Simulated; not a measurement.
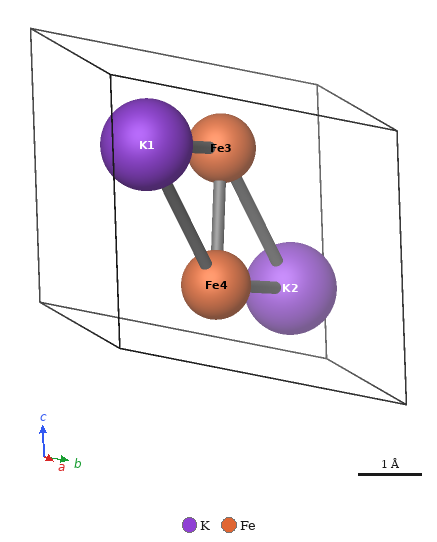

**Figure 1.** The structure as given in the input (ball-and-stick view of the cell of the calculation, seen at an oblique angle; atoms are numbered from 1 in the order of the input). Near neighbours in the crystal (not all of them lie inside the picture): K has 7 Fe at 3.53 to 3.85 Å and 4 K at 3.76 to 3.96 Å; Fe has 2 Fe at 2.26 Å and 7 K at 3.53 to 3.85 Å.

**Run report: KFe, single-point calculation**

System: KFe (4 atoms in the cell).
Method: DFT PBEsol, scalar-relativistic, plane waves, PAW, spin-polarised.

The structure derives from a Materials Project entry. Figures and captions count atoms from 1; the log counts them from 0 in places.

### Input file
```yaml
crystal:
  lattice:
    - [3.238126, -5.033829, 0.0]
    - [3.238126, 5.033829, 0.0]
    - [-1.302969, 0.0, 4.21864]
  atoms:
    - { symbol: K, position: [0.836429, 0.163571, 0.75] }
    - { symbol: K, position: [0.163571, 0.836429, 0.25] }
    - { symbol: Fe, position: [0.476879, 0.523121, 0.75], spin: 4.0 }
    - { symbol: Fe, position: [0.523121, 0.476879, 0.25], spin: 4.0 }
basis:
  ecutwfc: 420
kpoints:
  mp_grid: { grid: [4, 4, 4] }
hamiltonian:
  xc: pbesol
scf:
  occupations: { method: gaussian, width: 0.1 }
  lower_state_search: "off"
output:
  forces: true
  stress: true
  eigenvalues: true
  populations: true
magnetization:
  spin_polarized: true
```

Hardware: 1 thread of an Arm (aarch64) CPU, shared host.

### Log
```
Engine: dft, aarch64-unknown-linux-gnu
Pseudopotentials: kind: paw
Pseudopotential: K, paw, valence charge 9, recommended cutoff 420 eV (normal), K.paw
Pseudopotential: Fe, paw, valence charge 16, recommended cutoff 420 eV (normal), Fe.paw
Functional definition: PBEsol
  exchange = pbesol_x
  correlation = pbesol_c
Crystal: 4 atoms, lattice volume = 137.529 Å³
Basis set: ecut = 420 eV, 2695 PW (Γ), exchange–correlation on 90×90×60 points (8 copies of the dense FFT grid, shifted against one another)
Bands: 35, of which v1, the nominal top of the filled ones, is band 25 counted from 1 (24 counted from 0)
Symmetry: 4 space group operations
Space group: C2/c (ITA 15), of the structure as read, at distance tolerance 5.2e-5 Å
Magnetic group: BNS 15.85 (UNI 92), of the structure as read, at distance tolerance 5.2e-5 Å
k-points: 24 of 64
Non-local potential: K, projectors of the file, l = 0: 3, l = 1: 2, l = 2: 2
Non-local potential: Fe, projectors of the file, l = 0: 3, l = 1: 2, l = 2: 3, l = 3: 1
PAW form: soft (Blöchl's): semilocal exchange-correlation on the pseudo side does not see the compensation charge
PAW frozen core: K, regenerated for the run's functional, and the local potential with it (the file was generated under x = pbe(κ = 0.804, μ = 0.2195149727645171), c = pbe(β = 0.06672455060314922))
PAW frozen core: Fe, regenerated for the run's functional, and the local potential with it (the file was generated under x = pbe(κ = 0.804, μ = 0.2195149727645171), c = pbe(β = 0.06672455060314922))
PAW one-centre angular grid: K, 110 points (default); XC on 64 Gauss nodes
PAW one-centre angular grid: Fe, 590 points (default); XC on 64 Gauss nodes
Initial density: superposition of atomic densities (chi_scale 0.1, normalization cell, long waves kept (reshape's long-wave potential 0.00 eV rms))
Starting moments: Σ|m| = 8 μB on 2 of 4 sites
Initial wavefunctions: pseudopotential atomic-orbital guess
Functional: x = pbesol(κ = 0.804, μ = 0.12345679012345678), c = pbesol(β = 0.046)
SCF iter   1: F=—  HF=-11925.522230 eV  |F-HF|=—  |Δ(HF+E_count)|=         —  Δρ=5.28e-2 (↑5.28e-2 ↓2.86e-2)  dr2=5.65e0  dr2_m=9.65e-1  M=6.656 μB ∫|m|=7.085 μB  β_m=0.30  ethr=3.10e-3  ⟨swp⟩=8.3  Hψ=7644  notcnv=0
preconditioner: auto → Kerker (q_TF=auto, 2.305 Å⁻¹)  [metal: Δε(μ)=0.011 eV  Ē_g=9.884 eV  σ=0.100 eV  W_gap=0.06  n_scr=28 (ndim 8)  ℏωp=17.3 eV  f_vac=0.000  D(μ)=6.19/eV (n_scr^D=48)]
spin=Collinear: Kerker preconditioning applied to the charge; magnetization (m = ρ↑ − ρ↓) channel mixes plain (no charge-response kernel on spin).
SCF iter   2: F=—  HF=-11924.982028 eV  |F-HF|=—  |Δ(HF+E_count)|=   5.40e-1  Δρ=4.53e-2 (↑2.66e-2 ↓4.53e-2)  dr2=7.60e-1  dr2_m=1.53e0  M=5.925 μB ∫|m|=6.361 μB  β_m=0.30  ethr=3.10e-3  ⟨swp⟩=2.9  Hψ=3047  notcnv=0  defer=108
Mixer restart at iter 2: flushing history
spin-set hold released at iteration 2 (the charge has settled, or the pull on large starting moments outlasts its swing): the magnetisation degrees of freedom join the quasi-Newton model from the next iteration; the mixer history was flushed
SCF iter   3: F=—  HF=-11925.017571 eV  |F-HF|=—  |Δ(HF+E_count)|=   3.55e-2  Δρ=2.69e-2 (↑2.69e-2 ↓2.55e-2)  dr2=3.40e-1  dr2_m=7.95e-1  M=5.954 μB ∫|m|=6.432 μB  β_m=0.54  ethr=1.52e-3  ⟨swp⟩=2.1  Hψ=2493  notcnv=0  defer=109
SCF iter   4: F=—  HF=-11925.381604 eV  |F-HF|=—  |Δ(HF+E_count)|=   3.64e-1  Δρ=4.17e-2 (↑6.85e-3 ↓4.17e-2)  dr2=2.72e0  dr2_m=5.09e-1  M=5.200 μB ∫|m|=5.815 μB  β_m=0.19  ethr=6.80e-4  ⟨swp⟩=3.5  Hψ=3404  notcnv=0  defer=123  recentre
SCF iter   5: F=—  HF=-11925.117937 eV  |F-HF|=—  |Δ(HF+E_count)|=   2.64e-1  Δρ=1.68e-2 (↑1.59e-2 ↓1.68e-2)  dr2=1.13e-1  dr2_m=3.18e-1  M=5.761 μB ∫|m|=6.261 μB  β_m=0.43  ethr=6.80e-4  ⟨swp⟩=3.1  Hψ=3209  notcnv=0  defer=120
SCF iter   6: F=—  HF=-11925.187028 eV  |F-HF|=—  |Δ(HF+E_count)|=   6.91e-2  Δρ=4.44e-3 (↑1.25e-3 ↓4.44e-3)  dr2=3.94e-2  dr2_m=7.75e-3  M=5.423 μB ∫|m|=5.997 μB  β_m=0.45  ethr=2.26e-4  ⟨swp⟩=2.2  Hψ=2939  notcnv=0  defer=108
SCF iter   7: F=—  HF=-11925.185738 eV  |F-HF|=—  |Δ(HF+E_count)|=   1.29e-3  Δρ=7.21e-4 (↑7.15e-4 ↓7.21e-4)  dr2=3.53e-3  dr2_m=1.79e-4  M=5.452 μB ∫|m|=6.014 μB  β_m=0.72  ethr=7.88e-5  ⟨swp⟩=1.3  Hψ=1724  notcnv=0  defer=107
SCF iter   8: F=—  HF=-11925.187166 eV  |F-HF|=—  |Δ(HF+E_count)|=   1.43e-3  Δρ=6.03e-4 (↑3.66e-4 ↓6.03e-4)  dr2=1.12e-3  dr2_m=4.58e-5  M=5.470 μB ∫|m|=6.026 μB  β_m=0.86  ethr=7.06e-6  ⟨swp⟩=2.0  Hψ=1993  notcnv=0  defer=107
SCF iter   9: F=—  HF=-11925.187291 eV  |F-HF|=—  |Δ(HF+E_count)|=   1.24e-4  Δρ=5.35e-4 (↑3.86e-4 ↓5.35e-4)  dr2=1.26e-3  dr2_m=2.15e-5  M=5.456 μB ∫|m|=6.017 μB  β_m=0.93  ethr=2.24e-6  ⟨swp⟩=2.0  Hψ=2016  notcnv=0  defer=107
SCF iter  10: F=—  HF=-11925.187323 eV  |F-HF|=—  |Δ(HF+E_count)|=   3.24e-5  Δρ=5.22e-4 (↑2.87e-4 ↓5.22e-4)  dr2=8.62e-4  dr2_m=2.83e-5  M=5.456 μB ∫|m|=6.019 μB  β_m=0.79  ethr=2.24e-6  ⟨swp⟩=1.0  Hψ=1582  notcnv=0  defer=107
SCF iter  11: F=—  HF=-11925.187250 eV  |F-HF|=—  |Δ(HF+E_count)|=   7.31e-5  Δρ=4.17e-5 (↑3.78e-5 ↓4.17e-5)  dr2=3.42e-6  dr2_m=1.08e-6  M=5.465 μB ∫|m|=6.026 μB  β_m=0.89  ethr=1.72e-6  ⟨swp⟩=1.4  Hψ=1638  notcnv=0  defer=107
SCF iter  12: F=—  HF=-11925.187239 eV  |F-HF|=—  |Δ(HF+E_count)|=   1.10e-5  Δρ=2.72e-5 (↑2.72e-5 ↓2.49e-5)  dr2=3.66e-6  dr2_m=1.05e-7  M=5.465 μB ∫|m|=6.026 μB  β_m=0.95  ethr=6.84e-9  ⟨swp⟩=2.6  Hψ=2863  notcnv=0  defer=107
SCF iter  13: F=—  HF=-11925.187239 eV  |F-HF|=—  |Δ(HF+E_count)|=   1.57e-7  Δρ=7.44e-6 (↑7.44e-6 ↓7.04e-6)  dr2=3.10e-7  dr2_m=1.11e-8  M=5.464 μB ∫|m|=6.026 μB  β_m=0.97  ethr=6.84e-9  ⟨swp⟩=1.6  Hψ=1649  notcnv=0  defer=107
SCF iter  14: F=-11925.187239 eV  HF=-11925.187239 eV  |F-HF|=4.54e-8  |Δ(HF+E_count)|=   5.70e-8  Δρ=3.38e-6 (↑3.19e-6 ↓3.38e-6)  dr2=6.99e-8  dr2_m=4.97e-10  M=5.464 μB ∫|m|=6.025 μB  ethr=2.00e-10  ⟨swp⟩=11.3  Hψ=6605  notcnv=0
SCF 1 converged in 14 iterations: F = -11925.187239 eV  dr2 = 6.99e-8
  greatest PAW one-centre occupation: 1.004 electrons in one spin orbital (limit 2), on the Fe atom at site 3 (counted from 0), in its partial waves of l = 1
```

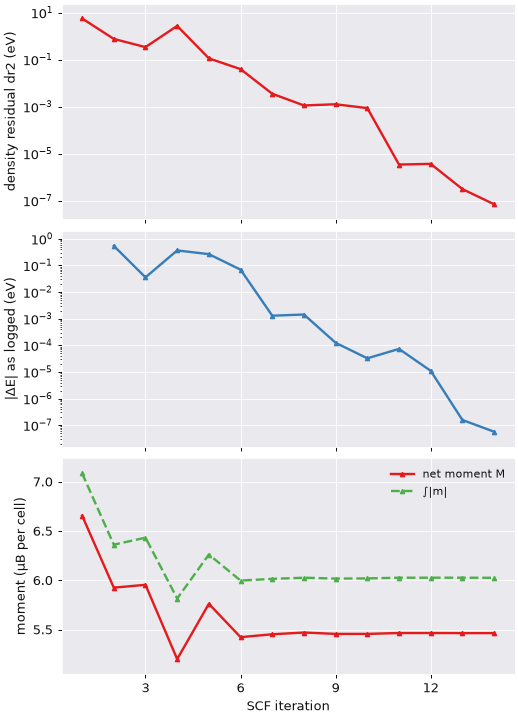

**Figure 2.** Convergence of the self-consistent field: density residual dr2, size of the energy change and magnetic moment against the SCF iteration. The residual comes down, with one marked jump up, by a factor of about 8, at step 4. The net moment goes from 6.7 to 5.5 μB per cell.

```
SCF converged after 14 iterations
Magnetization: 5.4640 μB (27.7320 up, 22.2680 down)
Absolute magnetization: 6.0255 μB (∫|ρ↑−ρ↓|, with the PAW one-centre terms)
Spin contamination: 0.2569 ħ² per cell (⟨S²⟩ above its minimum at these occupations)
Per-site moments (μB) at R_I (Å): [(-0.0301167201677827, 1.4575244465122712), (-0.030116720167782583, 1.4575244465122712), (2.606379895011443, 0.9306788446359127), (2.6063798950114436, 0.9306788446359127)]
Free energy (F): -11925.187239 eV
Harris-Foulkes:  -11925.187239 eV  (|F-HF|=4.54e-8)
Internal energy: -11925.158716 eV  (E = F + TS)
E sigma→0 (E₀):  -11925.172977 eV
Entropy (-TS):   -0.028523 eV (-7.131 meV/atom)
Fermi energy:    4.820978 eV
--- Per-component energies (eV) ---
  E_band       = -1070.507456
  E_kinetic    = 1201.150003
  E_local      = -9207.081234  (includes V_loc(G=0)·N_el)
  E_nonlocal   = 483.326680
  E_hartree    = 3871.576520
  E_xc         = -491.965830
  E_vxc        = -617.935571  (∫ρ·V_xc dr)
  E_paw        = -4204.622250  (= ΣΔE_a)
  E_vpaw       = -673.098664  (= ΣTr[D̂ρ^β])
  E_aug_tail   = 0.001645  (compensation charges beyond the density's cutoff)
  E_ewald      = -3578.118422
  E_core_change = 0.574174  (= ΣΔE_core)
  E_smearing   = -0.028523  (= −TS)
  E_closure    = -0.000000  (closes the sum)
  Σ components = -11925.187239   (vs F -11925.187239, Δ=0.00e0)
--- Forces (eV/Å), atoms counted from 1 ---
  atom   1  K      0.00000000     0.05816680     0.00000000
  atom   2  K      0.00000000    -0.05816680     0.00000000
  atom   3  Fe     0.00000000    -0.01752624     0.00000000
  atom   4  Fe     0.00000000     0.01752624     0.00000000
  max |Σ_I F_I| component: 0.00e0 eV/Å
--- Stress (GPa, compression-positive) ---
       -0.841576       0.000000       1.231879
        0.000000      -0.687881       0.000000
        1.231871       0.000000      -4.518767
  P = ⅓ Tr σ = -2.0161 GPa (-20.161 kbar)
--- Band table (eV; the first three rows and the last of 48) ---
  k-point 0 ↑: bands = ["-83.2189", "-83.1258", "-49.6287", "-49.5901", "-49.5736", "-49.5061", "-49.2810", "-48.6749", "-26.2057", "-26.1696", "-9.8609", "-9.8245", "-9.7544", "-9.7327", "-9.6699", "-9.6563", "0.1450", "1.6067", "1.6628", "1.9281", "2.1050", "2.1757", "2.5526", "2.6949", "3.6172", "3.6387", "4.1341", "5.4311", "5.4429", "7.0740", "7.7995", "7.9690", "8.5237", "8.6109", "10.0798"]
  k-point 1 ↑: bands = ["-83.2054", "-83.1395", "-49.6285", "-49.5987", "-49.5637", "-49.5159", "-49.1883", "-48.7622", "-26.1989", "-26.1733", "-9.8431", "-9.8176", "-9.7870", "-9.7602", "-9.6754", "-9.6724", "0.6931", "1.6286", "1.8165", "2.1184", "2.3274", "2.3449", "2.5551", "2.5867", "2.8415", "3.5594", "3.7912", "5.5447", "5.9814", "6.0843", "7.7559", "8.1930", "8.2720", "8.3764", "9.6270"]
  k-point 2 ↑: bands = ["-83.1725", "-83.1725", "-49.6170", "-49.6170", "-49.5398", "-49.5398", "-48.9733", "-48.9733", "-26.1845", "-26.1845", "-9.8238", "-9.8238", "-9.7987", "-9.7987", "-9.6833", "-9.6833", "1.6451", "1.6451", "2.1878", "2.1878", "2.3695", "2.3695", "2.6805", "2.6805", "2.8651", "2.8651", "3.5736", "3.5736", "6.9156", "6.9156", "7.2453", "7.2453", "8.5863", "8.5863", "10.2036"]
  k-point 23 ↓: bands = ["-80.1759", "-80.1759", "-46.5353", "-46.5353", "-46.4267", "-46.4267", "-46.3654", "-46.3654", "-26.1976", "-26.1976", "-9.8975", "-9.8975", "-9.7786", "-9.7786", "-9.6859", "-9.6859", "3.2597", "3.2597", "3.9497", "3.9497", "4.2491", "4.2491", "5.0909", "5.0909", "5.2238", "5.2238", "5.5200", "5.5200", "6.9459", "6.9459", "7.3122", "7.3122", "8.8821", "8.8821", "10.2012"]
--- Löwdin populations: 4 sites ---
  site symbol       q [e]    m [muB]
     0      K      8.7450    -0.0926
     1      K      8.7450    -0.0926
     2     Fe     15.9844     2.8954
     3     Fe     15.9844     2.8954
  spilling = 0.010826 (of n_electrons = 50.000000)
```

### File populations.tsv
```
# site	symbol	l	j	q_up	q_dn
# orbitals = lowdin
# n_electrons = 50.000000
# spilling = 0.010826
0	K	0_3S	-	0.994996	0.995318
0	K	0_4S	-	0.335627	0.427876
0	K	1_3P	-	2.995575	2.995597
1	K	0_3S	-	0.994996	0.995318
1	K	0_4S	-	0.335627	0.427876
1	K	1_3P	-	2.995575	2.995597
2	Fe	0_3S	-	0.995032	0.995411
2	Fe	0_4S	-	0.607140	0.526430
2	Fe	1_3P	-	2.998460	2.997379
2	Fe	2_3D	-	4.839230	2.025291
3	Fe	0_3S	-	0.995032	0.995411
3	Fe	0_4S	-	0.607140	0.526430
3	Fe	1_3P	-	2.998460	2.997379
3	Fe	2_3D	-	4.839230	2.025291
```

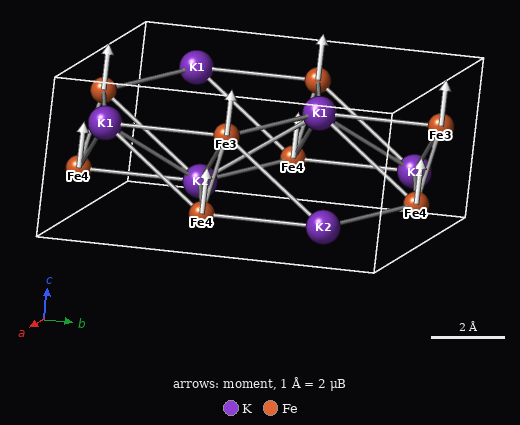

**Figure 3.** Magnetic moments of the sites as white arrows (ball-and-stick view of the cell 2 times as large as that of the calculation, set on its symmetry axes, seen slightly off an axis; atoms are numbered from 1 in the order of the input); small moments hardly show. The run is collinear, so the axis drawn is arbitrary. Site moments: Fe3, Fe4 (2.61 μB). They are counted near the atoms and needn't add up to the moment of the cell.

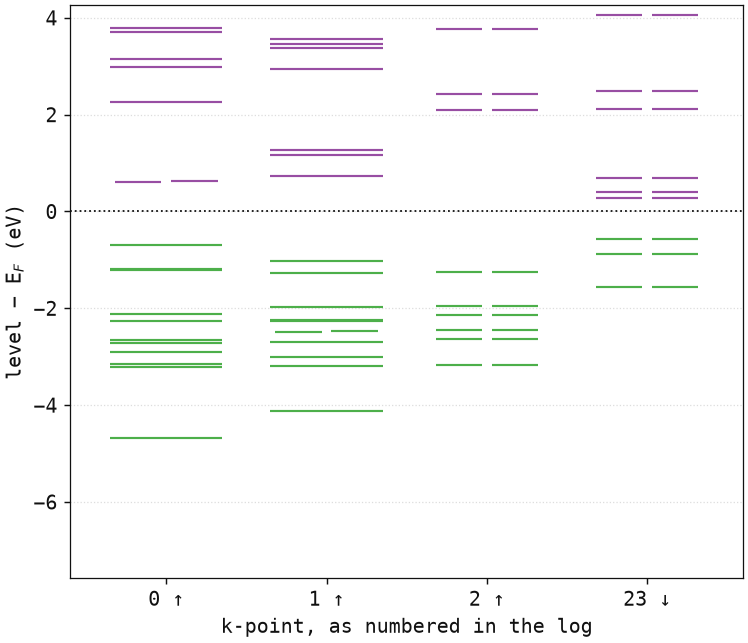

**Figure 4.** Kohn–Sham levels near the Fermi level (dotted) at the few k-points that the log prints; levels within 0.02 eV of each other stand side by side. The system is metallic on the full mesh.

### Key numbers

| quantity | value |
| --- | --- |
| outcome | converged |
| space group (tolerance 0.01 Å) | C2/c (15) |
| electrons treated | 50 |
| free energy | −11925.1872 eV |
| Fermi energy | 4.821 eV |
| gap on the k-point mesh | none (metallic) |
| net moment of the cell | 5.46 μB |
| integrated absolute moment | 6.03 μB |
| pressure | −2.02 GPa |
| largest force (length of the vector) | 0.058 eV/Å |
| wall time | 23 s |
| peak memory | 0.47 GiB |
